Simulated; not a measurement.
## Single-point calculation, with input and output: LiNbO3

LiNbO3 (P-1, 10 atoms in the cell), computed with DFT PBE, scalar-relativistic, plane waves, PAW, PAW set soft_1, no spin polarisation.

The structure derives from a Materials Project entry. Figures and captions count atoms from 1; the log counts them from 0 in places.

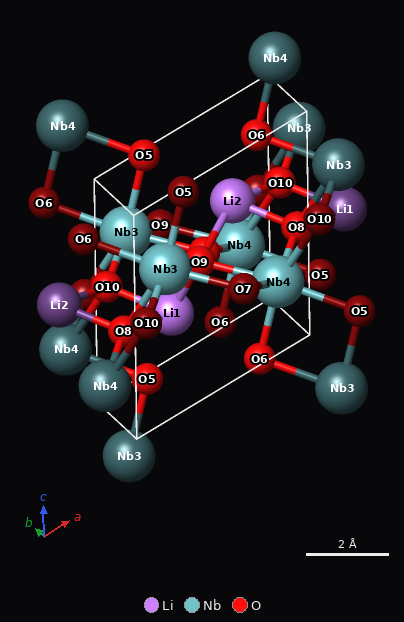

Figure 1. The input geometry (ball-and-stick view of the cell of the calculation, set on other vectors, seen slightly off an axis; neighbours outside the cell are drawn fainter; atoms are numbered from 1 in the order of the input).

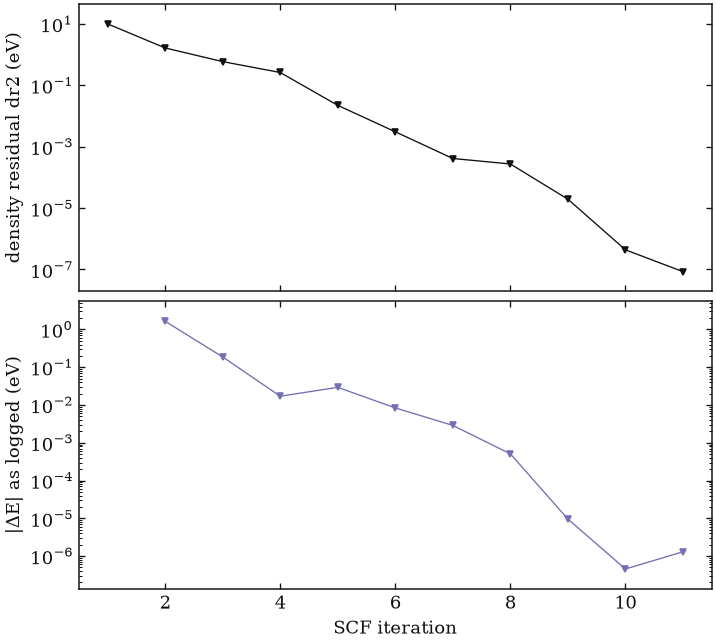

Figure 2. Convergence of the self-consistent field: density residual dr2 and size of the energy change against the SCF iteration. The residual falls at every step.

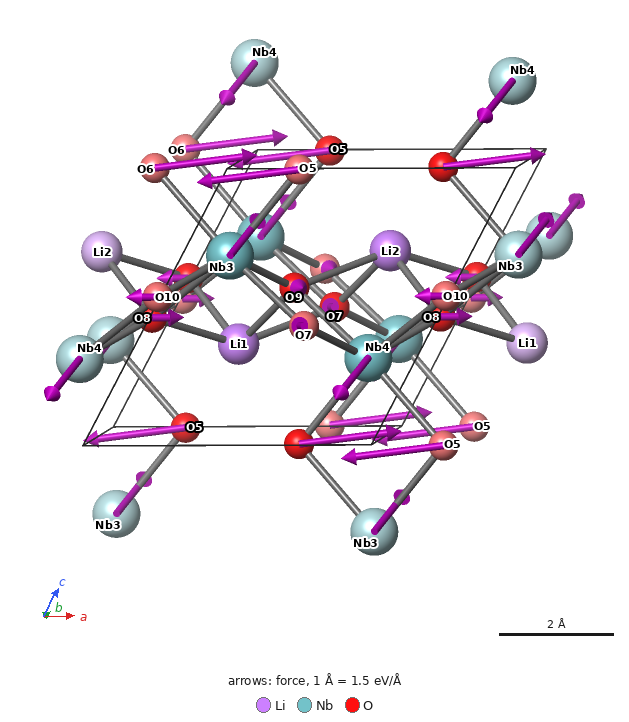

Figure 3. Forces on the atoms as pink arrows (ball-and-stick view of the cell of the calculation, set on other vectors, seen at an oblique angle; neighbours outside the cell are drawn fainter; atoms are numbered from 1 in the order of the input); the smallest are left out. The largest act on O5, O6 (2.74 eV/Å); Nb3, Nb4 (2.37 eV/Å); O8, O10 (0.87 eV/Å). The geometry is not a stationary point of this energy.

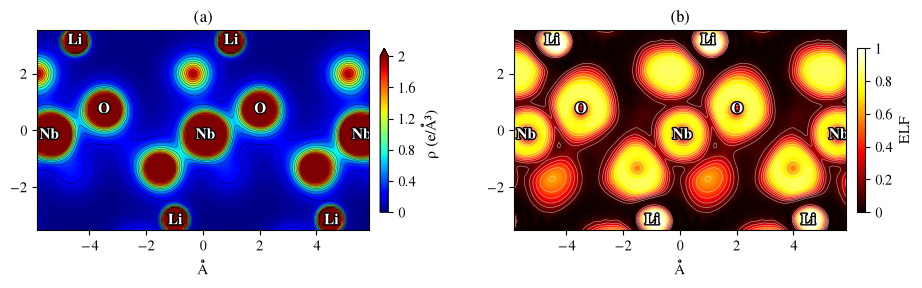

Figure 4. (a) valence charge density (pseudo); (b) ELF on the (111) plane of the conventional cell. Nb–O (2.13 Å): ρ is about 0.64 e/Å³ halfway; the ELF peaks at about 0.80 in the valence shell of O, 0.6 Å from its nucleus, and drops to about 0.20 between the two atoms. Away from the nuclei the density in this plane falls to 0.007 e/Å³ at its lowest. The strong features right at Li and Nb lie inside the PAW spheres (semicore, d or f shells) and say nothing about bonding. In a PAW calculation such maps are meaningful between the atoms, not at the nuclei.

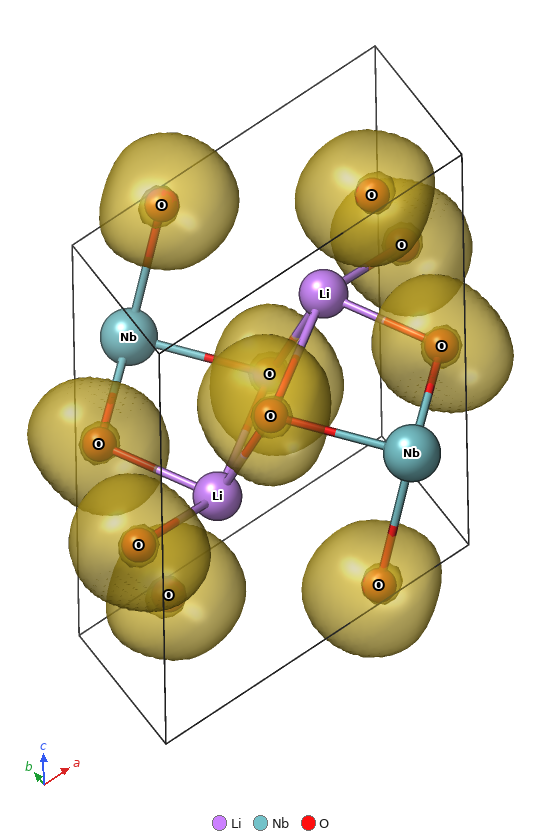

Figure 5. Isosurface of the electron localisation function at 0.6 (yellow), seen slightly off an axis. Core shells and regions of very low density are left out. Sticks mark near contacts. The outline is the cell set on symmetry axes. Along the contacts the grid gives the following. Nb–O (1.84 Å): the ELF peaks at about 0.80 in the valence shell of O, 0.6 Å from its nucleus, and drops to about 0.35 between the two atoms. Li–O (1.87 Å): the ELF is about 0.60 at the midpoint.

These pictures come from the run below.

**Input file**
```yaml
crystal:
  lattice:
    - [2.5444835965, -4.8848265039, 0.097578051]
    - [2.5444835965, 4.8848265039, 0.097578051]
    - [-1.0176620964, 0.0, 5.0596985177]
  atoms:
    - { symbol: Li, position: [0.3469271178, 0.6790526842, 0.4998936478] }
    - { symbol: Li, position: [0.6530728822, 0.3209473158, 0.5001063522] }
    - { symbol: Nb, position: [0.1417843793, 0.8299116774, -0.0352525288] }
    - { symbol: Nb, position: [0.8582156207, 0.1700883226, 0.0352525288] }
    - { symbol: O, position: [0.7344333978, 0.7390013161, 0.8779829422] }
    - { symbol: O, position: [0.2655666022, 0.2609986839, 0.1220170578] }
    - { symbol: O, position: [-0.0168769192, 0.4307220625, 0.7506224118] }
    - { symbol: O, position: [0.563109755, 1.0088123103, 0.2472922005] }
    - { symbol: O, position: [1.0168769192, 0.5692779375, 0.2493775882] }
    - { symbol: O, position: [0.436890245, -0.0088123103, 0.7527077995] }
basis:
  ecutwfc: 520.0
kpoints:
  mp_grid: { grid: [6, 6, 6] }
hamiltonian:
  xc: pbe
  pseudopotentials: { kind: paw, paw: { folder: soft_1 } }
scf:
  occupations: { method: gaussian, width: 0.05 }
output:
  forces: true
  stress: true
  eigenvalues: true
  write_density: true
  write_potential: true
  elf: true
  volumetric_format: npy
```

Launched with:
```bash
dft run input.yaml --threads 4 --pin off --max-ram 8192MiB --backend cpu --events-out ev --progress --plain --runs-dir out
```

**The program's output**
```
Engine: dft, aarch64-unknown-linux-gnu
Pseudopotentials: kind: paw
Pseudopotential: Li, paw, valence charge 3, recommended cutoff 420 eV (normal), [file]
Pseudopotential: Nb, paw, valence charge 13, recommended cutoff 420 eV (normal), [file]
Pseudopotential: O, paw, valence charge 6, recommended cutoff 420 eV (normal), [file]
Functional definition: PBE
  parameter kappa = 0.804
  parameter beta = 0.06672455060314922
  exchange = pbe_x(kappa = kappa, mu = beta*pi^2/3)
  correlation = pbe_c(beta = beta)
Crystal: 10 atoms, lattice volume = 126.748 Å³
Basis set: ecut = 520 eV, 3429 PW (Γ), exchange–correlation on 90×90×80 points (8 copies of the dense FFT grid, shifted against one another)
Bands: 44, of which v1, the nominal top of the filled ones, is band 34 counted from 1 (33 counted from 0)
Symmetry: 2 space group operations
Space group: P-1 (ITA 2), of the structure as read, at distance tolerance 5.0e-5 Å
k-points: 112 of 216
Non-local potential: Li, projectors of the file, l = 0: 3, l = 1: 2, l = 2: 1
Non-local potential: Nb, projectors of the file, l = 0: 3, l = 1: 2, l = 2: 2, l = 3: 1
Non-local potential: O, projectors of the file, l = 0: 2, l = 1: 2, l = 2: 1
PAW form: soft (Blöchl's): semilocal exchange-correlation on the pseudo side does not see the compensation charge
PAW one-centre angular grid: Li, 110 points (default); XC on 96 Gauss nodes
PAW one-centre angular grid: Nb, 590 points (default); XC on 64 Gauss nodes
PAW one-centre angular grid: O, 110 points (default); XC on 64 Gauss nodes
Initial density: superposition of atomic densities (chi_scale 0.1, normalization cell, long waves kept (reshape's long-wave potential 0.03 eV rms))
Initial wavefunctions: pseudopotential atomic-orbital guess
Functional: x = pbe(κ = 0.804, μ = 0.2195149727645171), c = pbe(β = 0.06672455060314922)
SCF iter   1: F=—  HF=-12929.723149 eV  |F-HF|=—  |Δ(HF+E_count)|=         —  Δρ=8.35e-2  dr2=1.01e1  ethr=3.10e-3  ⟨swp⟩=6.2  Hψ=19278  notcnv=0
preconditioner: auto → Resta (q_TF=auto, 2.459 Å⁻¹)  ε∞=4.8  [insulator: Δε(μ)=3.745 eV  Ē_g=11.790 eV  σ=0.050 eV  W_gap=1.00  n_scr=24 (ndim 8)  ℏωp=22.9 eV  f_vac=0.034  D(μ)=0.00/eV (n_scr^D=0)  ε∞_Penn≈4.8]
SCF iter   2: F=—  HF=-12928.074840 eV  |F-HF|=—  |Δ(HF+E_count)|=    1.65e0  Δρ=4.57e-2  dr2=1.66e0  ethr=3.10e-3  ⟨swp⟩=3.0  Hψ=9717  notcnv=0  defer=440
SCF iter   3: F=—  HF=-12927.887489 eV  |F-HF|=—  |Δ(HF+E_count)|=   1.87e-1  Δρ=2.13e-2  dr2=5.95e-1  ethr=2.44e-3  ⟨swp⟩=2.0  Hψ=7170  notcnv=0  defer=440
SCF iter   4: F=—  HF=-12927.870349 eV  |F-HF|=—  |Δ(HF+E_count)|=   1.71e-2  Δρ=1.38e-2  dr2=2.63e-1  ethr=8.75e-4  ⟨swp⟩=2.1  Hψ=6473  notcnv=0  defer=440
SCF iter   5: F=—  HF=-12927.840942 eV  |F-HF|=—  |Δ(HF+E_count)|=   2.94e-2  Δρ=2.64e-3  dr2=2.23e-2  ethr=3.87e-4  ⟨swp⟩=2.0  Hψ=6500  notcnv=0  defer=443
SCF iter   6: F=—  HF=-12927.849319 eV  |F-HF|=—  |Δ(HF+E_count)|=   8.38e-3  Δρ=9.87e-4  dr2=3.07e-3  ethr=3.27e-5  ⟨swp⟩=2.0  Hψ=7107  notcnv=0  defer=443
SCF iter   7: F=—  HF=-12927.852201 eV  |F-HF|=—  |Δ(HF+E_count)|=   2.88e-3  Δρ=4.58e-4  dr2=4.13e-4  ethr=4.52e-6  ⟨swp⟩=2.0  Hψ=6512  notcnv=0  defer=443
SCF iter   8: F=—  HF=-12927.852710 eV  |F-HF|=—  |Δ(HF+E_count)|=   5.09e-4  Δρ=4.91e-4  dr2=2.74e-4  ethr=6.07e-7  ⟨swp⟩=2.0  Hψ=7175  notcnv=0  defer=443
SCF iter   9: F=—  HF=-12927.852720 eV  |F-HF|=—  |Δ(HF+E_count)|=   9.56e-6  Δρ=1.08e-4  dr2=1.95e-5  ethr=4.02e-7  ⟨swp⟩=2.0  Hψ=6614  notcnv=0  defer=443
SCF iter  10: F=—  HF=-12927.852720 eV  |F-HF|=—  |Δ(HF+E_count)|=   4.54e-7  Δρ=1.75e-5  dr2=4.36e-7  ethr=2.87e-8  ⟨swp⟩=2.0  Hψ=6503  notcnv=0  defer=443
SCF iter  11: F=-12927.852722 eV  HF=-12927.852722 eV  |F-HF|=2.27e-8  |Δ(HF+E_count)|=   1.30e-6  Δρ=7.84e-6  dr2=8.47e-8  ethr=1.47e-10  ⟨swp⟩=15.7  Hψ=37610  notcnv=0
SCF 1 converged in 11 iterations: F = -12927.852722 eV  dr2 = 8.47e-8
  greatest PAW one-centre occupation: 1.000 electrons in one spin orbital (limit 2), on the Li atom at site 1 (counted from 0), in its partial waves of l = 0
SCF converged after 11 iterations
Free energy (F): -12927.852722 eV
Harris-Foulkes:  -12927.852722 eV  (|F-HF|=2.27e-8)
Internal energy: -12927.852722 eV  (E = F + TS)
E sigma→0 (E₀):  -12927.852722 eV
Fermi energy:    6.893146 eV
--- Per-component energies (eV) ---
  E_band       = -667.068162
  E_kinetic    = 1785.480596
  E_local      = -5488.419579  (includes V_loc(G=0)·N_el)
  E_nonlocal   = 454.286533
  E_hartree    = 2039.306609
  E_xc         = -779.769787
  E_vxc        = -973.090166  (∫ρ·V_xc dr)
  E_paw        = -7183.720599  (= ΣΔE_a)
  E_vpaw       = -523.944380  (= ΣTr[D̂ρ^β])
  E_aug_tail   = 0.001516  (compensation charges beyond the density's cutoff)
  E_ewald      = -3755.018011
  E_smearing   = -0.000000  (= −TS)
  E_closure    = -0.000000  (closes the sum)
  Σ components = -12927.852722   (vs F -12927.852722, Δ=0.00e0)
--- Forces (eV/Å), atoms counted from 1 ---
  atom   1  Li     0.04473781    -0.13596990    -0.07678880
  atom   2  Li    -0.04473781     0.13596990     0.07678880
  atom   3  Nb    -1.05750642     0.97629778     1.88432049
  atom   4  Nb     1.05750642    -0.97629778    -1.88432049
  atom   5  O      2.71319301    -0.33897085     0.17739140
  atom   6  O     -2.71319301     0.33897085    -0.17739140
  atom   7  O      0.15838070    -0.03351200     0.75901071
  atom   8  O     -0.86254221    -0.00148076     0.07159914
  atom   9  O     -0.15838070     0.03351200    -0.75901071
  atom  10  O      0.86254221     0.00148076    -0.07159914
  max |Σ_I F_I| component: 4.16e-17 eV/Å
--- Stress (GPa, compression-positive) ---
       -3.577365       0.204874      -5.047514
        0.204876      -1.824276       1.657779
       -5.047505       1.657783      -0.877093
  P = ⅓ Tr σ = -2.0929 GPa (-20.929 kbar)
--- Band table (eV; the first three rows and the last of 112) ---
  k-point 0: bands = ["-49.2187", "-49.1507", "-37.6143", "-37.6023", "-25.6052", "-25.5830", "-25.4831", "-25.2284", "-25.2217", "-25.0593", "-11.8164", "-10.9522", "-10.6378", "-10.5639", "-10.2468", "-10.2455", "0.8929", "1.3666", "1.4321", "1.4439", "1.4888", "1.7710", "2.7090", "2.9444", "3.2140", "3.5256", "3.7022", "3.9744", "4.3378", "4.3469", "4.4256", "5.0883", "5.2271", "5.2457", "8.7513", "8.9766", "9.3377", "9.6134", "9.9702", "10.3381", "10.9682", "11.8013", "12.4124", "13.1193"]
  k-point 1: bands = ["-49.2187", "-49.1507", "-37.6143", "-37.6023", "-25.6052", "-25.5829", "-25.4836", "-25.2285", "-25.2217", "-25.0593", "-11.7786", "-10.9949", "-10.6997", "-10.5151", "-10.2498", "-10.2273", "1.0124", "1.2589", "1.4023", "1.4282", "1.7136", "1.8351", "2.7031", "2.8830", "3.1508", "3.4230", "3.6764", "3.9634", "4.1336", "4.4390", "4.4950", "5.0566", "5.1548", "5.2918", "8.7684", "8.9906", "9.3070", "9.6232", "10.0787", "10.2937", "11.1411", "11.7712", "12.3725", "13.0470"]
  k-point 2: bands = ["-49.2187", "-49.1507", "-37.6144", "-37.6023", "-25.6052", "-25.5828", "-25.4845", "-25.2287", "-25.2218", "-25.0594", "-11.6907", "-11.0616", "-10.8251", "-10.4373", "-10.2559", "-10.1999", "1.1638", "1.3442", "1.3852", "1.4379", "1.8554", "2.0403", "2.6345", "2.7822", "2.9951", "3.3507", "3.5843", "3.6927", "4.1076", "4.4396", "4.5287", "5.0259", "5.1246", "5.3087", "8.7960", "9.0222", "9.2551", "9.6483", "10.2230", "10.2323", "11.5435", "11.8154", "12.3250", "12.9073"]
  k-point 111: bands = ["-49.1926", "-49.1770", "-37.6130", "-37.6038", "-25.6425", "-25.5379", "-25.3298", "-25.2817", "-25.2667", "-25.1304", "-11.3589", "-11.0732", "-10.9142", "-10.6611", "-10.4182", "-10.0425", "0.9460", "1.0413", "1.4009", "1.4200", "1.7032", "2.0515", "2.3388", "2.7050", "3.5527", "3.7370", "3.8257", "4.0472", "4.3936", "4.4478", "4.4967", "4.8100", "4.9031", "5.0622", "8.4770", "8.7884", "9.4688", "9.7396", "10.1889", "10.4215", "11.5814", "11.7699", "12.8458", "13.2146"]
```

**Summary**

| quantity | value |
| --- | --- |
| outcome | converged |
| space group (tolerance 0.01 Å) | P-1 (2) |
| electrons treated | 68 |
| free energy | −12927.8527 eV |
| Fermi energy | 6.893 eV |
| gap on the k-point mesh | 3.17 eV |
| pressure | −2.09 GPa |
| largest force (length of the vector) | 2.740 eV/Å |
| hardware | 4 threads of Arm Neoverse N1, 98 GiB of memory available, shared host |
| wall time | 35 s (CPU time 2.3 min) |
| peak memory | 0.92 GiB |
